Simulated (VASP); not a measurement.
# Native point defects of ZnAu, part 2 of 6

Aim: formation energies of the vacancies and antisites of ZnAu, in the two limits of its composition. The start is a cell from a database of measured crystal structures.

VASP 6.6.1, plane waves and PAW; the level of theory is named at each step.

So far. Step 2 (Relaxing the host crystal): The run ended after 3 ionic steps, 0.006 eV below its first step, once forces and stress met EDIFFG = -0.02.

## 3. The supercell without the defect

Level of this step: PBEsol; plane waves and PAW (Au, Zn) (VASP).

System of this step: ZnAu. The cell holds 54 atoms: 27 Au and 27 Zn. Cell: a = 9.374 Å, b = 9.374 Å, c = 9.374 Å, α = 90.0°, β = 90.0°, γ = 90.0°. It derives from ZnAu.

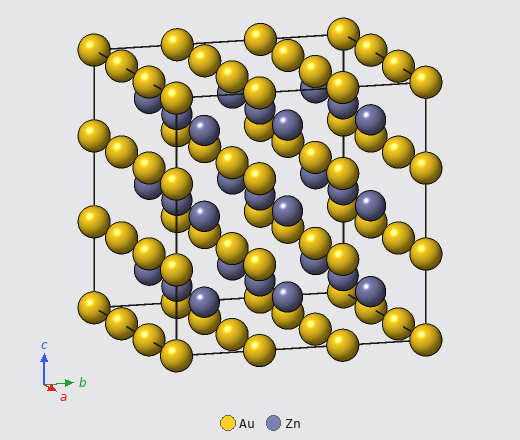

The cell of this step (gold yellow, zinc blue). Some periodic images of atoms are drawn too.

The same cell, mesh and cutoff without the defect give the energy to subtract and, in a gapped host, the band edges to count from, so that most errors cancel.

Input file INCAR:

```
SYSTEM = ZnAu
PREC = Normal
ENCUT = 300
EDIFF = 1E-05
NELM = 120
ISMEAR = 1
SIGMA = 0.2
LREAL = Auto
ALGO = Fast
GGA = PS
NBANDS = 360
LASPH = .TRUE.
LORBIT = 11
LWAVE = .FALSE.
LCHARG = .FALSE.
KPAR = 4
NCORE = 2
```

Input file POSCAR:

```
ZnAu
1.0
    9.3744791451      0.0000000000      0.0000000000
    0.0000000000      9.3744791451      0.0000000000
    0.0000000000      0.0000000000      9.3744791451
Au Zn
27 27
Direct
    0.0000000000      0.0000000000      0.0000000000
    0.0000000000      0.0000000000      0.3333333333
    0.0000000000      0.0000000000      0.6666666667
    0.0000000000      0.3333333333      0.0000000000
    0.0000000000      0.3333333333      0.3333333333
    0.0000000000      0.3333333333      0.6666666667
    0.0000000000      0.6666666667      0.0000000000
    0.0000000000      0.6666666667      0.3333333333
    0.0000000000      0.6666666667      0.6666666667
    0.3333333333      0.0000000000      0.0000000000
    0.3333333333      0.0000000000      0.3333333333
    0.3333333333      0.0000000000      0.6666666667
    0.3333333333      0.3333333333      0.0000000000
    0.3333333333      0.3333333333      0.3333333333
    0.3333333333      0.3333333333      0.6666666667
    0.3333333333      0.6666666667      0.0000000000
    0.3333333333      0.6666666667      0.3333333333
    0.3333333333      0.6666666667      0.6666666667
    0.6666666667      0.0000000000      0.0000000000
    0.6666666667      0.0000000000      0.3333333333
    0.6666666667      0.0000000000      0.6666666667
    0.6666666667      0.3333333333      0.0000000000
    0.6666666667      0.3333333333      0.3333333333
    0.6666666667      0.3333333333      0.6666666667
    0.6666666667      0.6666666667      0.0000000000
    0.6666666667      0.6666666667      0.3333333333
    0.6666666667      0.6666666667      0.6666666667
    0.1666666667      0.1666666667      0.1666666667
    0.1666666667      0.1666666667      0.5000000000
    0.1666666667      0.1666666667      0.8333333333
    0.1666666667      0.5000000000      0.1666666667
    0.1666666667      0.5000000000      0.5000000000
    0.1666666667      0.5000000000      0.8333333333
    0.1666666667      0.8333333333      0.1666666667
    0.1666666667      0.8333333333      0.5000000000
    0.1666666667      0.8333333333      0.8333333333
    0.5000000000      0.1666666667      0.1666666667
    0.5000000000      0.1666666667      0.5000000000
    0.5000000000      0.1666666667      0.8333333333
    0.5000000000      0.5000000000      0.1666666667
    0.5000000000      0.5000000000      0.5000000000
    0.5000000000      0.5000000000      0.8333333333
    0.5000000000      0.8333333333      0.1666666667
    0.5000000000      0.8333333333      0.5000000000
    0.5000000000      0.8333333333      0.8333333333
    0.8333333333      0.1666666667      0.1666666667
    0.8333333333      0.1666666667      0.5000000000
    0.8333333333      0.1666666667      0.8333333333
    0.8333333333      0.5000000000      0.1666666667
    0.8333333333      0.5000000000      0.5000000000
    0.8333333333      0.5000000000      0.8333333333
    0.8333333333      0.8333333333      0.1666666667
    0.8333333333      0.8333333333      0.5000000000
    0.8333333333      0.8333333333      0.8333333333
```

Input file KPOINTS:

```
Automatic mesh
0
Monkhorst-Pack
3 3 3
0 0 0
```

The projector-augmented-wave data sets are Au and Zn (PBE family, release 64).

Started as:

```sh
$ mpirun -np 8 vasp_std
```

Output:

```text
[banner, memory and clock lines left out]
running    8 mpi-ranks, on    1 nodes
 distrk:  each k-point on    2 cores,    4 groups
 distr:  one band on    2 cores,    1 groups

 POSCAR found type information on POSCAR AuZn
 POSCAR found :  2 types and      54 ions
 [... a notice as in an earlier step ...]

 LDA part: xc-table for (Slater+PW92), standard interpolation
 POSCAR, INCAR and KPOINTS ok, starting setup
 FFT: planning ... GRIDC
 FFT: planning ... GRID_SOFT
 FFT: planning ... GRID
 WAVECAR not read
 entering main loop
       N       E                     dE             d eps       ncg     rms          rms(c)
DAV:   1     0.561344147117E+04    0.56134E+04   -0.18965E+05  2880   0.161E+03
DAV:   2     0.687635599833E+03   -0.49258E+04   -0.47196E+04  2880   0.458E+02
DAV:   3    -0.126348116280E+03   -0.81398E+03   -0.75684E+03  2920   0.164E+02
DAV:   4    -0.174915567433E+03   -0.48567E+02   -0.47105E+02  3136   0.454E+01
DAV:   5    -0.175956608553E+03   -0.10410E+01   -0.10339E+01  3056   0.566E+00    0.482E+01
RMM:   6    -0.161549536496E+03    0.14407E+02   -0.47759E+01  2920   0.144E+01    0.301E+01
RMM:   7    -0.160887174123E+03    0.66236E+00   -0.47733E+00  3100   0.338E+00    0.133E+01
RMM:   8    -0.160694120243E+03    0.19305E+00   -0.87512E-01  3007   0.171E+00    0.173E+00
RMM:   9    -0.160671787754E+03    0.22332E-01   -0.88993E-02  3175   0.657E-01    0.598E-01
RMM:  10    -0.160676341170E+03   -0.45534E-02   -0.79019E-02  3108   0.418E-01    0.831E-01
RMM:  11    -0.160671725013E+03    0.46162E-02   -0.16528E-02  3110   0.228E-01    0.181E-01
RMM:  12    -0.160671513537E+03    0.21148E-03   -0.27018E-03  3209   0.858E-02    0.488E-02
RMM:  13    -0.160671524626E+03   -0.11088E-04   -0.52477E-04  3289   0.495E-02    0.409E-02
RMM:  14    -0.160671521446E+03    0.31797E-05   -0.16417E-04  3130   0.339E-02    0.146E-02
RMM:  15    -0.160671521127E+03    0.31911E-06   -0.51401E-05  2330   0.145E-02
   1 F= -.16067152E+03 E0= -.16067642E+03  d E =0.146878E-01
```

Wall time 61 s (8 MPI ranks of AMD EPYC 7R43, shared host); peak memory 2.2 GiB.

OUTCAR, selected parts (step 3):

```text
  LATTYP: Found a simple cubic cell.
 ALAT       =     9.3744791451

The static configuration has the point symmetry O_h .

 Found      4 irreducible k-points:

   k-points           NKPTS =      4   k-points in BZ     NKDIM =      4   number of bands    NBANDS=    360

   dimension x,y,z NGX =    40 NGY =   40 NGZ =   40
   dimension x,y,z NGXF=    80 NGYF=   80 NGZF=   80

   ENCUT  =  300.0 eV  22.05 Ry    4.70 a.u.  13.24 13.24 13.24*2*pi/ulx,y,z

   NELECT =     621.0000    total number of electrons

 E-fermi :   7.2592

 k-point     1 :       0.0000    0.0000    0.0000
  band No.  band energies     occupation
    ...
    311       7.3020      0.64677
    312       7.3020      0.64677
    313       7.3022      0.64531
    314       7.3022      0.64531
    315       7.3022      0.64531
    316       9.1088     -0.00000
    317       9.1088     -0.00000
    318       9.1088     -0.00000
    319       9.1088     -0.00000
    320       9.1088     -0.00000
    ...

 k-point     2 :       0.3333    0.0000    0.0000
  band No.  band energies     occupation
    ...
    306       6.4227      2.00000
    307       7.0793      2.02261
    308       7.0793      2.02261
    309       7.0794      2.02252
    310       7.0794      2.02252
    311       7.7626     -0.00215
    312       7.7628     -0.00214
    313       7.7628     -0.00214
    314       7.7630     -0.00213
    315       8.0449     -0.00000
    ...

  Total        2.7389552      2.7389552      2.7389552      0.0000000     -0.0000000      0.0000000
  in kB        5.3266489      5.3266489      5.3266489      0.0000000     -0.0000000      0.0000000
  external PRESSURE =       5.3266489 kB  Pullay stress =       0.0000000 kB

  energy-cutoff  :      300.00
  volume of cell :      823.84
      direct lattice vectors                 reciprocal lattice vectors
     9.374479145  0.000000000  0.000000000     0.106672593  0.000000000  0.000000000
     0.000000000  9.374479145  0.000000000     0.000000000  0.106672593  0.000000000
     0.000000000  0.000000000  9.374479145     0.000000000  0.000000000  0.106672593

 POSITION                                       TOTAL-FORCE (eV/Angst)
 -----------------------------------------------------------------------------------
      0.00000      0.00000      0.00000         0.000000     -0.000000      0.000000
      0.00000      0.00000      3.12483         0.000000      0.000000      0.000000
      0.00000      0.00000      6.24965         0.000000     -0.000000      0.000000
      0.00000      3.12483      0.00000         0.000000      0.000000      0.000000
      0.00000      3.12483      3.12483         0.000000     -0.000000      0.000000
      0.00000      3.12483      6.24965         0.000000     -0.000000     -0.000000
      0.00000      6.24965      0.00000         0.000000     -0.000000     -0.000000
      0.00000      6.24965      3.12483         0.000000     -0.000000      0.000000
      0.00000      6.24965      6.24965         0.000000     -0.000000     -0.000000
      3.12483      0.00000      0.00000        -0.000000      0.000000      0.000000
      3.12483      0.00000      3.12483         0.000000      0.000000     -0.000000
      3.12483      0.00000      6.24965         0.000000      0.000000      0.000000
      3.12483      3.12483      0.00000        -0.000000      0.000000      0.000000
      3.12483      3.12483      3.12483         0.000000      0.000000      0.000000
      3.12483      3.12483      6.24965         0.000000     -0.000000      0.000000
      3.12483      6.24965      0.00000        -0.000000     -0.000000      0.000000
      3.12483      6.24965      3.12483         0.000000     -0.000000      0.000000
      3.12483      6.24965      6.24965         0.000000     -0.000000      0.000000
      6.24965      0.00000      0.00000         0.000000      0.000000      0.000000
      6.24965      0.00000      3.12483         0.000000      0.000000     -0.000000
      6.24965      0.00000      6.24965         0.000000      0.000000      0.000000
      6.24965      3.12483      0.00000         0.000000     -0.000000      0.000000
      6.24965      3.12483      3.12483         0.000000     -0.000000     -0.000000
      6.24965      3.12483      6.24965        -0.000000     -0.000000      0.000000
      6.24965      6.24965      0.00000         0.000000      0.000000     -0.000000
      6.24965      6.24965      3.12483         0.000000      0.000000      0.000000
      6.24965      6.24965      6.24965         0.000000     -0.000000     -0.000000
      1.56241      1.56241      1.56241         0.000000      0.000000      0.000000
      1.56241      1.56241      4.68724        -0.000000     -0.000000      0.000000
      1.56241      1.56241      7.81207         0.000000     -0.000000     -0.000000
      1.56241      4.68724      1.56241         0.000000     -0.000000     -0.000000
      1.56241      4.68724      4.68724         0.000000      0.000000     -0.000000
      1.56241      4.68724      7.81207         0.000000     -0.000000      0.000000
      1.56241      7.81207      1.56241         0.000000      0.000000     -0.000000
      1.56241      7.81207      4.68724         0.000000     -0.000000     -0.000000
      1.56241      7.81207      7.81207         0.000000     -0.000000      0.000000
      4.68724      1.56241      1.56241        -0.000000     -0.000000     -0.000000
      4.68724      1.56241      4.68724        -0.000000     -0.000000     -0.000000
[...]
-----------------------------------------------------------------------------------
    total drift:                               -0.000000     -0.000000     -0.000000

  FREE ENERGIE OF THE ION-ELECTRON SYSTEM (eV)
  ---------------------------------------------------
  free  energy   TOTEN  =      -160.6715211271 eV

  energy  without entropy=     -160.6862089692  energy(sigma->0) =     -160.67641707

 total charge
# of ion       s       p       d       tot
------------------------------------------
    1        0.624   0.410   8.697   9.731
    2        0.624   0.410   8.697   9.731
    3        0.624   0.410   8.697   9.731
    4        0.624   0.410   8.697   9.731
    5        0.624   0.410   8.697   9.731
    6        0.624   0.410   8.697   9.731
    7        0.624   0.410   8.697   9.731
    8        0.624   0.410   8.697   9.731
    9        0.624   0.410   8.697   9.731
   10        0.624   0.410   8.697   9.731
   11        0.624   0.410   8.697   9.731
   12        0.624   0.410   8.697   9.731
   13        0.624   0.410   8.697   9.731
   14        0.624   0.410   8.697   9.731
   15        0.624   0.410   8.697   9.731
   16        0.624   0.410   8.697   9.731
   17        0.624   0.410   8.697   9.731
   18        0.624   0.410   8.697   9.731
   19        0.624   0.410   8.697   9.731
   20        0.624   0.410   8.697   9.731
   21        0.624   0.410   8.697   9.731
   22        0.624   0.410   8.697   9.731
   23        0.624   0.410   8.697   9.731
   24        0.624   0.410   8.697   9.731
   25        0.624   0.410   8.697   9.731
   26        0.624   0.410   8.697   9.731
   27        0.624   0.410   8.697   9.731
   28        0.534   0.468   9.763  10.765
   29        0.534   0.468   9.763  10.765
   30        0.534   0.468   9.763  10.765
   31        0.534   0.468   9.763  10.765
   32        0.534   0.468   9.763  10.765
   33        0.534   0.468   9.763  10.765
   34        0.534   0.468   9.763  10.765
   35        0.534   0.468   9.763  10.765
   36        0.534   0.468   9.763  10.765
   37        0.534   0.468   9.763  10.765
[...]
--------------------------------------------------
tot         31.260  23.689 498.420 553.369

[... 1 part as in an earlier step ...]

[... 5 further parts left out ...]
```

The k-mesh is coarse for a metal.

Numbers from this step:

- electronic cycles: 15
- electrons: 621
- free energy (TOTEN): -160.6715 eV
- energy at zero smearing: -160.6764 eV
- Fermi energy: 7.259 eV

The host is treated as a metal, as its relaxation found a gap under 0.3 eV or none, and only the neutral defect is run.

(Part 2 of 6 ends here.)

[Lines on the potential files, build, host, timing and source positions are cut from VASP's logs without a mark.]

[Logs are printed without paths, hosts, clocks, repeated set-up lines and the standing remarks that a program may print on its own settings, such as how far it seeks lower states.]

[Hosts, paths, dates, database ids (printed as entryN), source tags and the programs' standing remarks are cut or masked in the printed files.]

[Runs that stopped without an error message from VASP are left out.]

[In band tables of VASP the shares of atoms and orbitals are scaled to a sum of 1 inside the atoms' spheres.]
